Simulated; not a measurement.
# Single-point calculation of SiC

- system: SiC (P6₃mc, 8 atoms in the cell)
- method: DFT PBEsol, scalar-relativistic, plane waves, PAW, PAW set soft_1, no spin polarisation

The structure derives from a Materials Project entry.

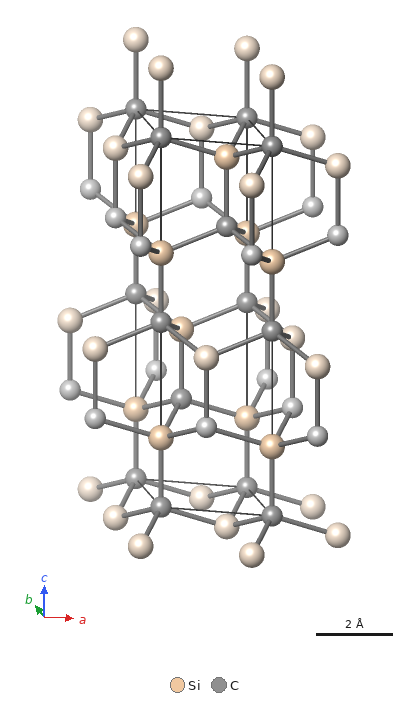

Figure 1. The structure (ball-and-stick view of the cell of the calculation, seen slightly off an axis; neighbours outside the cell are drawn fainter). Near neighbours in the crystal (not all of them lie inside the picture): Si has 4 C at 1.88 to 1.89 Å; C has 4 Si at 1.88 to 1.89 Å.

**Key numbers**

| quantity | value |
| --- | --- |
| outcome | converged |
| space group (tolerance 0.01 Å) | P6₃mc (186) |
| electrons treated | 32 |
| free energy | −3474.8247 eV |
| Fermi energy | 10.588 eV |
| gap on the k-point mesh | 2.11 eV |
| pressure | 0.48 GPa |
| largest force (length of the vector) | 0.007 eV/Å |
| hardware | 4 threads of Arm Neoverse V1, 24 GiB of memory available, shared host |
| wall time | 1.5 s (CPU time 3.8 s) |
| peak memory | 0.32 GiB |

**Remarks**

Warnings of the run: the PAW datasets were made with another functional.

**Input file**
```yaml
crystal:
  lattice:
    - [3.0756941497, 0.0, 0.0]
    - [-1.5378470748, 2.6636292679, 0.0]
    - [0.0, 0.0, 10.07064648]
  atoms:
    - { symbol: Si, position: [0.66666667, 0.33333333, 0.93784198] }
    - { symbol: Si, position: [0.33333333, 0.66666667, 0.43784198] }
    - { symbol: Si, position: [0.0, 0.0, 0.68789438] }
    - { symbol: Si, position: [0.0, 0.0, 0.18789438] }
    - { symbol: C, position: [0.66666667, 0.33333333, 0.74980259] }
    - { symbol: C, position: [0.33333333, 0.66666667, 0.24980259] }
    - { symbol: C, position: [0.0, 0.0, 0.50046005] }
    - { symbol: C, position: [0.0, 0.0, 0.00046005] }
basis:
  ecutwfc: 420
kpoints:
  mp_grid: { grid: [6, 6, 2] }
hamiltonian:
  xc: pbesol
  pseudopotentials: { kind: paw, paw: { folder: soft_1 } }
scf:
  occupations: { method: gaussian, width: 0.1 }
output:
  forces: true
  stress: true
  eigenvalues: true
```

Command:
```bash
dft run input.yaml --threads 4 --pin off --max-ram 8192MiB --backend cpu --events-out ev --progress --plain --runs-dir out
```

**What the program printed**
```
Warning: [file] the record states the generating functional pbe (its physics header spells it `PBE`), which answers neither for hamiltonian.xc's functional nor for the pbesol family's — results may be inconsistent (PPs are generated against a specific XC)
Warning: [file] the record states the generating functional pbe (its physics header spells it `PBE`), which answers neither for hamiltonian.xc's functional nor for the pbesol family's — results may be inconsistent (PPs are generated against a specific XC)
Engine: dft, aarch64-unknown-linux-gnu
Pseudopotentials: kind: paw
Pseudopotential: Si, paw, valence charge 4, recommended cutoff 420 eV (normal), [file]
Pseudopotential: C, paw, valence charge 4, recommended cutoff 420 eV (normal), [file]
Functional definition: PBEsol
  exchange = pbesol_x
  correlation = pbesol_c
Crystal: 8 atoms, lattice volume = 82.504 Å³
Basis set: ecut = 420 eV, 1605 PW (Γ), exchange–correlation on 48×48×144 points (8 copies of the dense FFT grid, shifted against one another)
Bands: 24, of which v1, the nominal top of the filled ones, is band 16 counted from 1 (15 counted from 0)
Symmetry: 12 space group operations
Space group: P63mc (ITA 186), of the structure as read, at distance tolerance 4.4e-5 Å
k-points: 14 of 72
Non-local potential: Si, projectors of the file, l = 0: 2, l = 1: 2, l = 2: 1
Non-local potential: C, projectors of the file, l = 0: 2, l = 1: 2, l = 2: 1
PAW form: soft (Blöchl's): semilocal exchange-correlation on the pseudo side does not see the compensation charge
PAW frozen core: Si, regenerated for the run's functional, and the local potential with it (the file was generated under x = pbe(κ = 0.804, μ = 0.2195149727645171), c = pbe(β = 0.06672455060314922))
PAW frozen core: C, regenerated for the run's functional, and the local potential with it (the file was generated under x = pbe(κ = 0.804, μ = 0.2195149727645171), c = pbe(β = 0.06672455060314922))
PAW one-centre angular grid: Si, 110 points (default); XC on 64 Gauss nodes
PAW one-centre angular grid: C, 110 points (default); XC on 64 Gauss nodes
Initial density: superposition of atomic densities (chi_scale 0.1, normalization cell, long waves kept (reshape's long-wave potential 0.00 eV rms))
Initial wavefunctions: pseudopotential atomic-orbital guess
Functional: x = pbesol(κ = 0.804, μ = 0.12345679012345678), c = pbesol(β = 0.046)
SCF iter   1: F=—  HF=-3480.594551 eV  |F-HF|=—  |Δ(HF+E_count)|=         —  Δρ=1.34e-1  dr2=1.81e1  ethr=3.10e-3  ⟨swp⟩=6.4  Hψ=1913  notcnv=0
preconditioner: auto → none  [insulator: Δε(μ)=3.880 eV  Ē_g=12.752 eV  σ=0.100 eV  W_gap=1.00  n_scr=6 (ndim 8)  ℏωp=23.1 eV  f_vac=0.000  D(μ)=0.00/eV (n_scr^D=0)  ε∞_Penn≈4.3]
SCF iter   2: F=—  HF=-3474.970520 eV  |F-HF|=—  |Δ(HF+E_count)|=    5.62e0  Δρ=3.38e-2  dr2=6.60e-1  ethr=3.10e-3  ⟨swp⟩=4.1  Hψ=871  notcnv=0  defer=44
SCF iter   3: F=—  HF=-3474.830854 eV  |F-HF|=—  |Δ(HF+E_count)|=   1.40e-1  Δρ=1.17e-2  dr2=5.73e-2  ethr=2.06e-3  ⟨swp⟩=2.9  Hψ=575  notcnv=0  defer=44
SCF iter   4: F=—  HF=-3474.825441 eV  |F-HF|=—  |Δ(HF+E_count)|=   5.41e-3  Δρ=1.06e-3  dr2=2.96e-3  ethr=1.79e-4  ⟨swp⟩=2.0  Hψ=456  notcnv=0  defer=44
SCF iter   5: F=—  HF=-3474.824688 eV  |F-HF|=—  |Δ(HF+E_count)|=   7.53e-4  Δρ=3.37e-4  dr2=1.01e-4  ethr=9.24e-6  ⟨swp⟩=2.0  Hψ=444  notcnv=0  defer=16
automatic band count: iteration 5 solves 22 bands in place of 24: the levels show a gap, and the empty bands left out lie too high to hold charge; the band table lists the bands solved (type scf.n_extra_bands for more)
SCF iter   6: F=—  HF=-3474.824691 eV  |F-HF|=—  |Δ(HF+E_count)|=   2.50e-6  Δρ=8.22e-5  dr2=4.35e-6  ethr=3.14e-7  ⟨swp⟩=2.0  Hψ=471  notcnv=0  defer=16
SCF iter   7: F=—  HF=-3474.824662 eV  |F-HF|=—  |Δ(HF+E_count)|=   2.86e-5  Δρ=1.93e-5  dr2=1.85e-7  ethr=1.36e-8  ⟨swp⟩=2.3  Hψ=490  notcnv=0  defer=16
SCF iter   8: F=-3474.824662 eV  HF=-3474.824662 eV  |F-HF|=7.05e-11  |Δ(HF+E_count)|=   2.76e-8  Δρ=3.00e-6  dr2=4.72e-9  ethr=3.13e-10  ⟨swp⟩=11.2  Hψ=1793  notcnv=0
SCF 1 converged in 8 iterations: F = -3474.824662 eV  dr2 = 4.72e-9
  greatest PAW one-centre occupation: 0.645 electrons in one spin orbital (limit 2), on the C atom at site 5 (counted from 0), in its partial waves of l = 0
SCF converged after 8 iterations
Free energy (F): -3474.824662 eV
Harris-Foulkes:  -3474.824662 eV  (|F-HF|=7.05e-11)
Internal energy: -3474.824662 eV  (E = F + TS)
E sigma→0 (E₀):  -3474.824662 eV
Fermi energy:    10.587699 eV
--- Per-component energies (eV) ---
  E_band       = 113.328572
  E_kinetic    = 532.380292
  E_local      = -380.397543  (includes V_loc(G=0)·N_el)
  E_nonlocal   = 181.529584
  E_hartree    = 126.014402
  E_xc         = -419.403845
  E_vxc        = -434.273407  (∫ρ·V_xc dr)
  E_paw        = -2375.637092  (= ΣΔE_a)
  E_vpaw       = -37.938577  (= ΣTr[D̂ρ^β])
  E_aug_tail   = 0.000205  (compensation charges beyond the density's cutoff)
  E_ewald      = -1139.521310
  E_core_change = 0.210645  (= ΣΔE_core)
  E_smearing   = -0.000000  (= −TS)
  E_closure    = -0.000000  (closes the sum)
  Σ components = -3474.824662   (vs F -3474.824662, Δ=0.00e0)
--- Forces (eV/Å), atoms counted from 1 ---
  atom   1  Si     0.00000000    -0.00000000     0.00213835
  atom   2  Si     0.00000000     0.00000000     0.00213835
  atom   3  Si    -0.00000000     0.00000000     0.00743850
  atom   4  Si     0.00000000    -0.00000000     0.00743850
  atom   5  C      0.00000000    -0.00000000    -0.00399359
  atom   6  C     -0.00000000     0.00000000    -0.00399359
  atom   7  C     -0.00000000     0.00000000    -0.00558560
  atom   8  C      0.00000000     0.00000000    -0.00558560
  max |Σ_I F_I| component: 4.69e-6 eV/Å
--- Stress (GPa, compression-positive) ---
        0.570796       0.000000       0.000000
        0.000000       0.570796      -0.000000
        0.000000      -0.000000       0.311404
  P = ⅓ Tr σ = 0.4843 GPa (4.843 kbar)
--- Band table (eV; the first three rows and the last of 14) ---
  k-point 0: bands = ["-5.9984", "-4.8134", "-4.7770", "-2.3844", "0.8349", "5.1182", "5.1579", "8.3375", "8.3375", "8.8015", "8.8015", "8.9441", "8.9441", "9.4781", "9.5321", "9.5321", "14.5743", "15.1505", "15.7742", "15.7902", "16.4492", "16.4492"]
  k-point 1: bands = ["-5.6922", "-5.6922", "-3.4258", "-3.4258", "2.3701", "2.3701", "7.9749", "7.9749", "8.4821", "8.4821", "8.4821", "8.4821", "9.3240", "9.3240", "9.3240", "9.3240", "14.7816", "14.7816", "16.2334", "16.2334", "16.5344", "16.5344"]
  k-point 2: bands = ["-5.5159", "-4.3476", "-4.3088", "-1.9825", "1.2744", "5.1435", "5.2102", "6.2083", "7.0716", "7.2214", "7.5959", "7.9971", "8.2959", "8.3565", "9.1416", "9.2851", "14.2134", "14.9063", "15.1835", "16.2693", "16.6274", "16.9060"]
  k-point 13: bands = ["-1.3421", "-1.3421", "-1.2636", "-1.2636", "2.1108", "2.1108", "2.4390", "2.4390", "3.7205", "3.7205", "4.4426", "4.4426", "6.7519", "6.7519", "7.0543", "7.0543", "12.6462", "12.6462", "16.1451", "16.1451", "16.1503", "16.1503"]
```

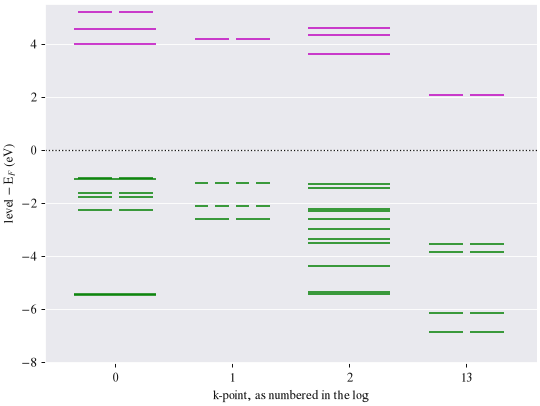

Figure 2. Kohn–Sham levels near the Fermi level (dotted) at the few k-points that the log prints; levels within 0.02 eV of each other stand side by side. Among these points the highest filled and lowest empty levels are 3.11 eV apart; the gap on the full mesh, 2.11 eV, has an edge at a point that isn't printed.
